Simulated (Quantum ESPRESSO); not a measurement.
# SiO2: quartz against stishovite under pressure

Which form of SiO2 has the lower enthalpy, and does pressure change the order? Both are relaxed at the same set pressures.

Calculated with Quantum ESPRESSO 7.5, PBEsol, GBRV 1.5 ultrasoft potentials, cutoff 680 eV, Fermi–Dirac smearing 0.02 eV, k-mesh 7×7×5, no spin polarisation, no spin-orbit coupling.

The stishovite cell takes smearing 0.02 eV and a 7×7×10 mesh.

Near zero pressure the quartz cell (P3_221, 9 atoms) is a = 4.9467 Å, b = 4.9467 Å, c = 5.4407 Å, α = 90.00°, β = 90.00°, γ = 120.00°; the stishovite cell (P4_2/mnm, 6 atoms) is a = 4.1947 Å, b = 4.1947 Å, c = 2.6787 Å, α = 90.00°, β = 90.00°, γ = 90.00°.

```
P (GPa)  V, quartz (Å³)  V, stishovite (Å³)  ΔE (meV)  ΔH = ΔE + PΔV (meV)
     −1          39.627              23.650     204.0                303.7
      0          38.433              23.567     206.6                206.6
      1          37.193              23.486     202.0                116.4
      2          36.293              23.407     193.1                 32.3
      6          33.687              23.104     134.9               −261.4
      8          32.710              22.961      97.8               −389.0
```

Values are for a formula unit, differences are stishovite less quartz, and 1 GPa Å³ = 6.2415 meV. **Question.** Give ΔH at 4 GPa, a row left out above, and the pressure at which the two forms cross, if they do.

Least squares with ΔH = h0 + h1 P + h2 P² gives h0 = 207.7 meV, h1 = −91.75 meV/GPa and h2 = 2.172 meV/GPa². Since dH/dP = V, the slope should equal ΔV: −14.866 Å³ × 6.2415 = −92.78 meV/GPa at 0 GPa. At 4 GPa the fit gives −124.5 meV. The run itself gives −122.0 meV, so the estimate misses by 2.5 meV; the fitted rows themselves lie up to 3.2 meV off the law.

ΔH passes through zero at 2.4 GPa, above which the stishovite form is lower. The two differ in coordination, where semilocal energies can be off by tenths of an eV a formula unit, and the crossing with them by several GPa. Coesite, not calculated here, lies between them. This compares two forms alone, at zero temperature, without vibrations or barriers; other forms may lie lower. At this level the cristobalite form lies below both at 0 GPa.

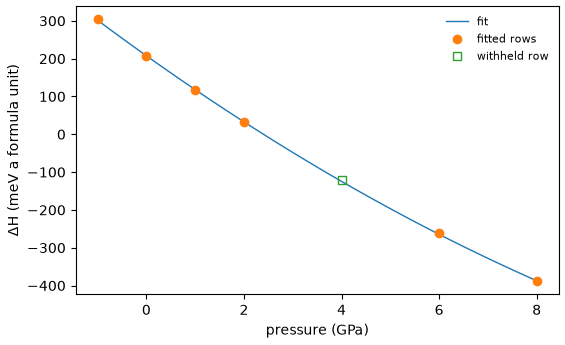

The fitted law, the rows behind it and the withheld row.

Wall times in the study that this comes from, which may hold more runs than are used here (Quantum ESPRESSO's pw.x, PBEsol, SiO2, cutoff 680.3 eV), on shared hosts:

| run | atoms | k-mesh | hardware | runs | wall time |
| --- | --- | --- | --- | --- | --- |
| cell relaxation | 9 | 7×7×5 | 8 MPI ranks of Arm Neoverse V2 | 1 | 36 s |
| cell relaxation and bands at fixed density | 9 | 7×7×5 | 8 MPI ranks of Arm Neoverse V2 | 7 | 48 s to 3.9 min each |
| cell relaxation | 6 | 7×7×10 | 8 MPI ranks of Arm Neoverse V2 | 1 | 14 s |
| cell relaxation, bands at fixed density and linear response | 6 | 7×7×10 | 8 MPI ranks of Arm Neoverse V2 | 7 | 78 s to 1.9 min each |
| cell relaxation and bands at fixed density | 12 | 6×6×4 | 8 MPI ranks of Arm Neoverse V1 | 1 | 1.9 min |

[Logs are printed without paths, hosts, clocks, repeated set-up lines and the standing remarks that a program may print on its own settings, such as how far it seeks lower states.]
